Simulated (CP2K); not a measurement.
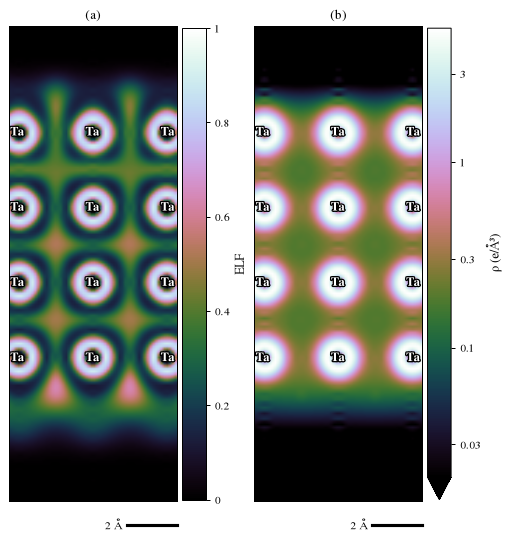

The picture shows: Ta (slab). (a) ELF; (b) valence charge density (pseudo) on the (010) plane of the calculation cell, a cut from vacuum to vacuum.

Not relaxed (largest force 1.5 eV/Å).

Method: Kohn-Sham DFT of a periodic cell, PBE, GTH-PBE with UZH-TZVP basis in CP2K.

In a pseudopotential calculation such maps are meaningful between the atoms, not at the nuclei.

What does the map show?

The plane passes through Ta nuclei.
Ta–Ta (2.98 Å): the density is about 0.27 e/Å³ at the midpoint; the ELF is about 0.25 at the midpoint; no shared electron pair shows on this line.
The density dies away to nearly zero in the vacuum.
The features right at Ta lie inside the core regions, where the map follows smoothed inner orbitals and isn't to be read closely.

The CP2K run behind this took 2.1 min of wall time on 2 MPI ranks of Arm Neoverse V2. Command: `OMP_NUM_THREADS=1 mpirun -n 2 cp2k.psmp -i ta_workfunction.inp -o ta_workfunction.out`. The host was shared with other jobs.
